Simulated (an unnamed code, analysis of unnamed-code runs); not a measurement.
**V_Al in AlP (F-43m): charge-transition levels and formation energies**

Charge states of V_Al in AlP (F-43m), set against the band edges. Model: a cell of 64 host atoms with 1 Al taken out.

Method: place-levels on PBE runs: charge-transition levels and formation energies with image-charge correction and potential alignment at the atomic sites, in the unnamed code.

## 1. Starting point

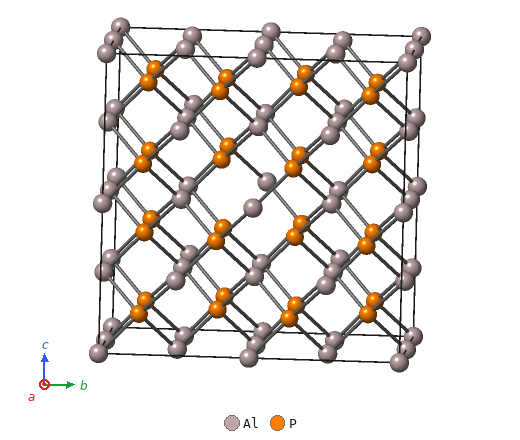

The cell as given, slightly off an axis (aluminium light grey, phosphorus orange). Bonds to atoms that aren't drawn are left out. Some periodic images of atoms are drawn too.

The cell holds 63 atoms: 31 Al and 32 P. Cell: a = 11.014 Å, b = 11.014 Å, c = 11.014 Å, α = 90.0°, β = 90.0°, γ = 90.0°. It derives from AlP (space group F-43m). Nearest the centre at fractional (0.500, 0.500, 0.500): P8 at 2.38 Å, P31 at 2.38 Å, P53 at 2.38 Å, P46 at 2.38 Å, Al27 at 3.89 Å, Al28 at 3.89 Å, Al19 at 3.89 Å, Al12 at 3.89 Å.

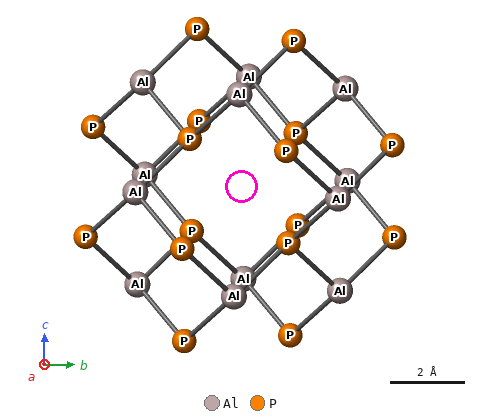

The atoms within 5 Å of the centre. A ring marks the centre wherever it is empty.

As a file:

```xyz
63
Lattice="11.0145 0.0000 0.0000 0.0000 0.0000 -11.0145 0.0000 11.0145 0.0000" Properties=species:S:1:pos:R:3 pbc="T T T"
Al    0.0000    0.0000    0.0000
Al    0.0000    2.7536   -2.7536
Al    2.7536    2.7536    0.0000
Al    2.7536    0.0000   -2.7536
P     1.3768    4.1304   -1.3768
P     1.3768    1.3768   -4.1304
P     4.1304    1.3768   -1.3768
P     4.1304    4.1304   -4.1304
Al    0.0000    5.5072    0.0000
Al    0.0000    8.2608   -2.7536
Al    2.7536    8.2608    0.0000
Al    2.7536    5.5072   -2.7536
P     1.3768    9.6376   -1.3768
P     1.3768    6.8840   -4.1304
P     4.1304    6.8840   -1.3768
P     4.1304    9.6376   -4.1304
Al    0.0000    0.0000   -5.5072
Al    0.0000    2.7536   -8.2608
Al    2.7536    2.7536   -5.5072
Al    2.7536    0.0000   -8.2608
P     1.3768    4.1304   -6.8840
P     1.3768    1.3768   -9.6376
P     4.1304    1.3768   -6.8840
P     4.1304    4.1304   -9.6376
Al    0.0000    5.5072   -5.5072
Al    0.0000    8.2608   -8.2608
Al    2.7536    8.2608   -5.5072
Al    2.7536    5.5072   -8.2608
P     1.3768    9.6376   -6.8840
P     1.3768    6.8840   -9.6376
P     4.1304    6.8840   -6.8840
P     4.1304    9.6376   -9.6376
Al    5.5072    0.0000    0.0000
Al    5.5072    2.7536   -2.7536
Al    8.2608    2.7536    0.0000
Al    8.2608    0.0000   -2.7536
P     6.8840    4.1304   -1.3768
P     6.8840    1.3768   -4.1304
P     9.6376    1.3768   -1.3768
P     9.6376    4.1304   -4.1304
Al    5.5072    5.5072    0.0000
Al    5.5072    8.2608   -2.7536
Al    8.2608    8.2608    0.0000
Al    8.2608    5.5072   -2.7536
P     6.8840    9.6376   -1.3768
P     6.8840    6.8840   -4.1304
P     9.6376    6.8840   -1.3768
P     9.6376    9.6376   -4.1304
Al    5.5072    0.0000   -5.5072
Al    5.5072    2.7536   -8.2608
Al    8.2608    2.7536   -5.5072
Al    8.2608    0.0000   -8.2608
P     6.8840    4.1304   -6.8840
P     6.8840    1.3768   -9.6376
P     9.6376    1.3768   -6.8840
P     9.6376    4.1304   -9.6376
Al    5.5072    8.2608   -8.2608
Al    8.2608    8.2608   -5.5072
Al    8.2608    5.5072   -8.2608
P     6.8840    9.6376   -6.8840
P     6.8840    6.8840   -9.6376
P     9.6376    6.8840   -6.8840
P     9.6376    9.6376   -9.6376
```

Screening for the image-charge correction: ε∞ = 8.12, ε0 = 10.38, from a response run on this crystal (DFPT, PBE) at that run's own cell.

The cell's shortest repeat is 11.0 Å.

## 2. What was run first

A transition level is the Fermi level at which two charge states cost the same, so each charge needs its own total energy, at its own relaxed structure.

Random displacements of about 0.05 Å break the site symmetry at the start, so that the relaxation can reach a distorted minimum if there is one. Forces are taken at the zone centre alone. The cell holds 1 electron more than the neutral one, with a uniform background that keeps it neutral on the whole. The moment is locked at 2 μB to get this spin state; other moments, where tried, are runs of their own.

The sampling was tested on the host first: at the k-points planned (1x1x1 Gamma-centred) its energy lies 0.050 eV an atom from the dense-mesh value, so the final energies take a denser sampling.

One state's input; the others differ in charge, spin, start and seed, and in occupations where the table says so.

The input, qm1_M2.relax_smeared/input.yaml:

```yaml
crystal:
  lattice:
    - [5.50722538, 0.0, 0.0]
    - [0.0, 0.0, -5.50722538]
    - [0.0, 5.50722538, 0.0]
  atoms:
    - { symbol: Al, position: [0.0, 0.0, 0.0] }
    - { symbol: Al, position: [0.0, 0.5, 0.5] }
    - { symbol: Al, position: [0.5, 0.0, 0.5] }
    - { symbol: Al, position: [0.5, 0.5, 0.0] }
    - { symbol: P, position: [0.25, 0.25, 0.75] }
    - { symbol: P, position: [0.25, 0.75, 0.25] }
    - { symbol: P, position: [0.75, 0.25, 0.25] }
    - { symbol: P, position: [0.75, 0.75, 0.75] }
  supercell: [2, 2, 2]
  defects: [{ vacancy: 56 }]
total_charge: -1
basis:
  ecutwfc: 420
  xc_grid: 2
hamiltonian:
  xc: pbe
kpoints:
  mp_grid: { grid: [1, 1, 1] }
magnetization:
  spin_polarized: true
  initial_magnetization: 2
  spin_locking: { lock_magnetization: hard }
scf:
  occupations: { method: fermi_dirac, width: 0.01 }
  max_iter: 100
output:
  forces: true
  charged_corrections: { epsilon: 8.12, static_epsilon: 10.38 }
relax:
  f_tol: 0.01
  max_steps: 80
  random_displacement: { amplitude: 0.05, seed: 2785 }
checkpoint:
  write: "../qm1_M2.relax_smeared.run"
  compress: false
  write_wavefunctions: true
  write_every: 100000
```

Command:

```
$ dft run input.yaml --threads 4 --pin off --max-ram 7536MiB --backend cpu --events-out ev --progress --plain --runs-dir out
```

The relaxed structure is kept and the sampling changed to a 2×2×2 shifted mesh.

The run of this state that the levels use, under PBE:

The input, qm1_M2.point/input.yaml:

```yaml
crystal:
  checkpoint: "../qm1_M2.relax_smeared.run"
  host: checkpoint
total_charge: -1
basis:
  ecutwfc: 420
  xc_grid: 2
hamiltonian:
  xc: pbe
kpoints:
  mp_grid: { grid: [2, 2, 2], shift: [0.5, 0.5, 0.5] }
magnetization:
  spin_polarized: true
  initial_magnetization: 2
  spin_locking: { lock_magnetization: hard }
scf:
  occupations: { method: fermi_dirac, width: 0.01 }
  max_iter: 100
output:
  forces: true
  eigenvalues: true
  charged_corrections:
    epsilon: 8.12
    static_epsilon: 10.38
    defect_position: [0.5, 0.5, 0.5]
  eigenstates: { localisation: true }
  populations: true
  efg: {}
  band_densities: [{ bands: [v1, v1] }, { bands: [c1, c1] }]
  write_density: true
  write_potential: true
  volumetric_format: npy
checkpoint:
  read: "../qm1_M2.relax_smeared.run"
  write: "../qm1_M2.point.run"
  compress: false
  write_wavefunctions: false
  write_every: 100000
```

Relaxations under PBE at the zone centre alone; times on 4 threads of Arm Neoverse V2, shared host:

| charge | moment (μB) | occupations | outcome | steps | largest displacement against the far atoms (Å) | time |
| --- | --- | --- | --- | --- | --- | --- |
| 0 | 3 | fermi-dirac | converged | 5 | 0.06 | 44 s |
| −1 | 2 | fermi-dirac | converged | 13 | 0.13 | 2.4 min |
| −2 | 1 | fermi-dirac | converged | 6 | 0.09 | 73 s |

Single points under PBE at a 2×2×2 shifted mesh; times on 4 threads of Arm Neoverse V2, shared host:

| charge | moment (μB) | occupations | outcome | time |
| --- | --- | --- | --- | --- |
| 0 | 3 | fermi-dirac | converged | 1.8 min |
| −1 | 2 | fermi-dirac | converged | 2.6 min |
| −2 | 1 | fermi-dirac | converged | 2.5 min |

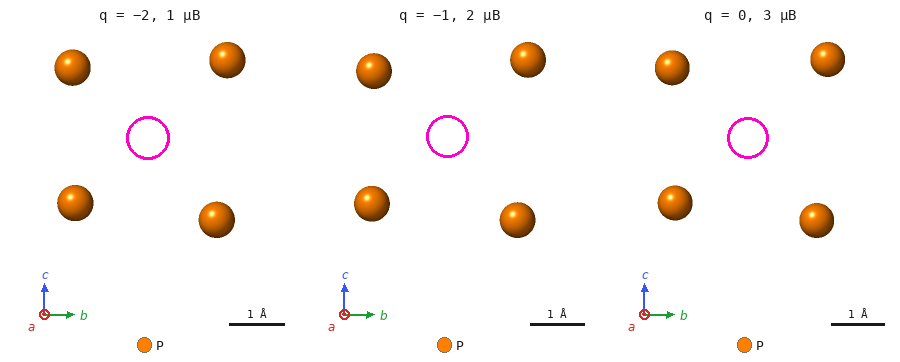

The structures near the centre after relaxation with PBE, by charge. A ring marks the centre wherever it is empty. Bonds to atoms that aren't drawn are left out.

Distances (Å) from the ideal centre to the nearest atoms after relaxation with PBE:

| charge | moment (μB) | 1. | 2. | 3. | 4. | 5. | 6. |
| --- | --- | --- | --- | --- | --- | --- | --- |
| −2 | 1 | P 2.31 | P 2.32 | P 2.33 | P 2.33 | Al 3.82 | Al 3.82 |
| −1 | 2 | P 2.27 | P 2.38 | P 2.40 | P 2.46 | Al 3.80 | Al 3.83 |
| 0 | 3 | P 2.44 | P 2.44 | P 2.44 | P 2.45 | Al 3.88 | Al 3.88 |

## 3. place-levels, PBE

A charged cell interacts with its images and the background, and its potential has another zero than the host's. place-levels removes the first by a point-charge model, screened by the static dielectric constant since the ions have relaxed around the charge, and the second by comparing potentials at atoms far from the defect.

The host is a run of the defect-free crystal in the same cutoffs, grids and k-points, so that basis and sampling errors cancel in part in the differences. Its band edges come from a run of the primitive cell that searches the zone for them. Chemical potentials are energies per atom of Al (fcc), run with the same functional and cutoff.

The input, levels.point.yaml:

```yaml
host:
  run: host.point.run
  levels_from: { run: edges.point.run }
states: [q0_M3.point.run, qm1_M2.point.run, qm2_M1.point.run]
geometry_from:
  q0_M3.point.run: q0_M3.relax_smeared.run
  qm1_M2.point.run: qm1_M2.relax_smeared.run
  qm2_M1.point.run: qm2_M1.relax_smeared.run
chemical_potentials:
  Al:
    energy: -537.508027
    dataset: <sha256 of the dataset>
epsilon: 8.12
static_epsilon: 10.38
vertical:
  - { from: qm1_M2.point.run, to: qm1_M2.point_neutral.run }
  - { from: qm2_M1.point.run, to: qm2_M1.point_neutral.run }
```

Command:

```
$ dft place-levels levels.point.yaml -- --threads 4 --pin off --max-ram 7536MiB
```

Numbers of over 12 decimals in the logs are rounded to 6 here.

The program printed:

```text
[... repeated set-up lines and file paths are left out, and long positions are rounded to six places ...]
(0/-1) 0.485 eV above the valence edge, 1.146 eV under the conduction edge
(-1/-2) 0.980 eV above the valence edge, 0.652 eV under the conduction edge
formation energy of charge 0: +5.149 eV with the Fermi level at the valence edge
formation energy of charge -1: +5.635 eV with the Fermi level at the valence edge
formation energy of charge -2: +6.615 eV with the Fermi level at the valence edge
vertical -1 to 0: no energy, since no alignment is typed
  the change from vertical[0].from (qm1_M2.point.run) to vertical[0].to (qm1_M2.point_neutral.run): by its potential at epsilon 8.12 it stands at 0.496 0.501 0.494, with an rms radius of about 3.9 Å (2.2 2.3 2.2 Å across the planes of the cell's vectors); [...]
vertical -2 to 0: no energy, since no alignment is typed
  the change from vertical[1].from (qm2_M1.point.run) to vertical[1].to (qm2_M1.point_neutral.run): by its potential at epsilon 8.12 it stands at 0.499 0.509 0.501, with an rms radius of about 4.1 Å (2.3 2.4 2.4 Å across the planes of the cell's vectors); [...]
  edges by pbe of host.levels_from (edges.point.run), its mesh sampled to repeats of 35.05 Å (the valence edge +0.144 eV and the conduction edge -0.456 eV from those of the host's own run), gap 1.632 eV; the host is sampled to repeats of 31.15 Å
  the defect's cells are sampled to repeats of 31.15 Å, like sampling
  charge 0: +0.000 eV for its dipole among its images, +0.000 omitted
  charge -1: -40874.2493 eV with its correction of +0.348 eV, at epsilon 10.38, aligned at sites: -0.1695 eV, mean over 35 atomic sites at or beyond 5.51 Å from the defect at [0.5000, 0.5000, 0.5000], with +0.000000 for the charge's moments and without [...]
  charge -2: -40868.4707 eV with its correction of +0.992 eV, at epsilon 10.38, aligned at sites: -0.1384 eV, mean over 35 atomic sites at or beyond 5.51 Å from the defect at [0.5000, 0.5000, 0.5000], with +0.000000 for the charge's moments and without [...]
  states[2] (qm2_M1.point.run): levels filled in part (TS 0.008 eV): its energy is of no whole electron's
  of states[1] (qm1_M2.point.run): it parts from the run at its places by a charge that spreads by about 2.3 Å along one vector (1.9 Å or more is wide), by its potential at epsilon 8.12, taken for that of held ions (one typed too small widens it), where the [...]
  of states[2] (qm2_M1.point.run): it parts from the run at its places by a charge that spreads by about 2.4 Å along one vector (1.9 Å or more is wide), by its potential at epsilon 8.12, taken for that of held ions (one typed too small widens it), where the [...]
  of vertical[0].from (qm1_M2.point.run): it parts from the run at its places by a charge that spreads by about 2.3 Å along one vector (1.9 Å or more is wide), by its potential at epsilon 8.12, taken for that of held ions (one typed too small widens it), [...]
  of vertical[0].to (qm1_M2.point_neutral.run): it set out from the moments of a save, which an earlier run chose (saved_moments_taken)
  vertical[1].from (qm2_M1.point.run): levels filled in part (TS 0.008 eV): its energy is of no whole electron's
  of vertical[1].from (qm2_M1.point.run): it parts from the run at its places by a charge that spreads by about 2.4 Å along one vector (1.9 Å or more is wide), by its potential at epsilon 8.12, taken for that of held ions (one typed too small widens it), [...]
```

It took 0.3 s on 4 threads of Arm Neoverse V2, shared host.

Levels between the charges placed, in eV above the valence top:

|  | gap (eV) | (0/−1) | (−1/−2) |
| --- | --- | --- | --- |
| PBE | 1.63 | 0.49 | 0.98 |

Corrections by state:

| charge | moment (μB) | image terms and alignment (eV) | band filling (eV) | ε used | over the lowest of its charge, as the program ranks them, band filling apart (eV) |
| --- | --- | --- | --- | --- | --- |
| 0 | 3.0 | 0.000 | - | - | 0.000 |
| −1 | 2.0 | 0.348 | - | 10.38 | 0.000 |
| −2 | 1.0 | 0.992 | - | 10.38 | 0.000 |

The charged structures listed were also run neutral, and place-levels reads from each pair, by the potential or the spins, how wide the charge is by which they differ; that can be the carrier of either run.

| charge | rms radius (Å) | spread where it is widest against the cell (Å) | wide from (Å) | reading |
| --- | --- | --- | --- | --- |
| −1 | 3.9 | 2.26 | 1.91 | wide |
| −2 | 4.1 | 2.39 | 1.91 | wide |

The neutral runs of these pairs need not share the spin of the lowest neutral state, and very wide values only mean spread over the cell.

From the program's caveats on the states, each cut to its opening words:

- charge −1 (2 μB): it parts from the run at its places by a charge that spreads by about 2.3 Å along one vector (1.9 Å or more is wide), by its potential at epsilon 8.12, taken [...]
- charge −1 (2 μB): the host's ions (past the first shell or, of a walk that freed a part, those that it held) aren't shown at rest: they stand up to 0.113 Å off their sites, 1.99 [...]
- charge −2 (1 μB): it parts from the run at its places by a charge that spreads by about 2.4 Å along one vector (1.9 Å or more is wide), by its potential at epsilon 8.12, taken [...]

Chemical potentials of the elements' reference phases, run alike. Formation energy by charge state (elemental references; gap 1.63 eV):

| charge | at valence top (eV) | at conduction bottom (eV) | correction included (eV) |
| --- | --- | --- | --- |
| 0 | 5.15 | 5.15 | 0.00 |
| −1 | 5.63 | 4.00 | 0.35 |
| −2 | 6.61 | 3.35 | 0.99 |

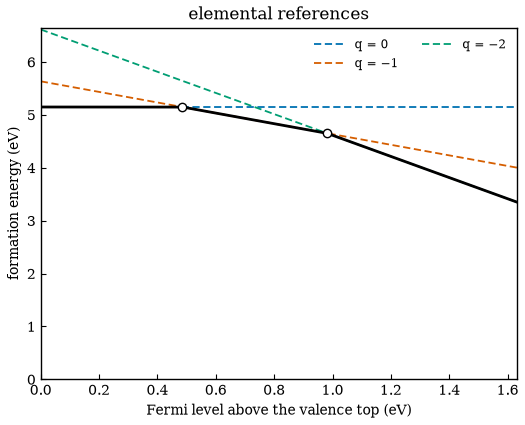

Formation energy against Fermi level; the thick line follows the lowest charge state and circles mark the transition levels.

Charge transition levels, in eV, zero at the valence-band top of the host:

|  | conduction bottom | valence top |
| --- | --- | --- |
| V_Al | 1.63 | 0.00 |

|  | level | energy (eV) |
| --- | --- | --- |
| V_Al | (0/−1) | 0.49 |
| V_Al | (−1/−2) | 0.98 |

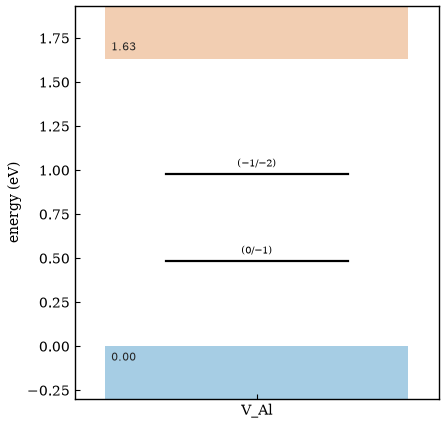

Charge transition levels. Shaded: valence and conduction bands.

## 4. The same at the relaxations' own k-points

The relaxations' own energies give the levels at their sampling, for comparison.

The input, levels.relax_mesh.yaml:

```yaml
host:
  run: host.relax.run
  levels_from: { run: edges.relax.run }
states: [q0_M3.relax_smeared.run, qm1_M2.relax_smeared.run, qm2_M1.relax_smeared.run]
chemical_potentials:
  Al:
    energy: -537.508027
    dataset: <sha256 of the dataset>
```

Command:

```
$ dft place-levels levels.relax_mesh.yaml -- --threads 4 --pin off --max-ram 7536MiB
```

The program printed:

```text
(0/-1) 0.848 eV above the valence edge, 0.784 eV under the conduction edge
(-1/-2) 1.165 eV above the valence edge, 0.467 eV under the conduction edge
formation energy of charge 0: +4.574 eV with the Fermi level at the valence edge
formation energy of charge -1: +5.422 eV with the Fermi level at the valence edge
formation energy of charge -2: +6.587 eV with the Fermi level at the valence edge
  edges by pbe of host.levels_from (edges.relax.run), its mesh sampled to repeats of 35.05 Å (the valence edge -0.040 eV and the conduction edge -0.013 eV from those of the host's own run), gap 1.632 eV; the host is sampled to repeats of 11.01 Å
[... the lines on each state left out ...]
```

It took 0.11 s on 4 threads.

Levels between neighbouring charges, in eV above the valence top:

|  | gap (eV) | (0/−1) | (−1/−2) |
| --- | --- | --- | --- |
| the zone centre alone | 1.63 | 0.85 | 1.17 |
| a 2×2×2 shifted mesh | 1.63 | 0.49 | 0.98 |

Going from the zone centre alone to a 2×2×2 shifted mesh moves the levels that carry no band-filling term by up to 0.36 eV and formation energies against the elements by up to 0.58 eV.

## 5. Another choice

In this try the input is made faulty on purpose, to show what that does.

A choice is tested by changing it alone.

levels.try0.yaml is levels.point.yaml with these lines changed:

```diff
-epsilon: 8.12
-static_epsilon: 10.38
+epsilon: 1.0001
+static_epsilon: 1.0001
```

Command:

```
$ dft place-levels levels.try0.yaml -- --threads 4 --pin off --max-ram 7536MiB
```

The program printed:

```text
(0/-1) 1.566 eV above the valence edge, 0.066 eV under the conduction edge
(-1/-2) 1.632 eV above the valence edge (+4.222 eV without the band-filling correction), 0.000 eV under the conduction edge
formation energy of charge 0: +5.149 eV with the Fermi level at the valence edge
formation energy of charge -1: +6.715 eV with the Fermi level at the valence edge
formation energy of charge -2: +8.347 eV with the Fermi level at the valence edge
vertical -1 to 0: no energy, since no alignment is typed
vertical -2 to 0: no energy, since no alignment is typed
[...]
[... the lines on each state left out ...]
```

Run time: 0.3 s. Hardware: 4 threads of Arm Neoverse V2, shared host.

The change: no screening of the image charge.

Levels in eV above the valence top; the changed ones are not the defect's:

|  | gap (eV) | (0/−1) | (−1/−2) |
| --- | --- | --- | --- |
| changed | 1.63 | 1.57 | 1.63 |
| as set up | 1.63 | 0.49 | 0.98 |

The largest shift is 1.08 eV, band-filling terms included.

## 6. Outcome

* gap of the host: 1.63 eV (PBE)
* level (0/minus 1): 0.49 eV above the valence top
* level (minus 1/minus 2): 0.98 eV above the valence top
* lowest of the charges placed, just above the valence top (0.02 eV): 0
* lowest of the charges placed, just below the conduction bottom (0.02 eV): −2
* lowest formation energy at mid-gap of the charges run, elemental references: 4.82 eV

What this shows: Of the charges placed (−2, −1 and 0), the lowest changes at 0.49 eV (0/−1) and 0.98 eV (−1/−2) above the valence top, in a gap of 1.63 eV. Charges above 0 and below −2 were not placed, so these runs say nothing of levels that involve them. States placed: 0 at 3 μB; −1 at 2 μB; −2 at 1 μB. Other spin states or structures, where not listed, weren't placed. Going from the zone centre alone to a 2×2×2 shifted mesh moves the levels that carry no band-filling term by up to 0.36 eV and formation energies against the elements by up to 0.58 eV. Keep in mind: PBE makes the gap too small and tends to spread out bound carriers; force components of up to 0.26 eV/Å remain in a run at the final settings.

[Logs are printed without paths, hosts, clocks, repeated set-up lines and the standing remarks that a program may print on its own settings, such as how far it seeks lower states.]

[Hosts, paths, dates, database ids (printed as entryN), source tags and the programs' standing remarks are cut or masked in the printed files.]

[Where a table of states has a column of steps, it counts the stored structures, which are thinned; the runs took as many ionic steps or more.]

[A defect's name tells the site on which it was built; relaxed atoms can leave that site.]

[For some hosts the program warned that the k-mesh of the response run may be too coarse for force constants and the static dielectric constant; such warnings are not shown here.]
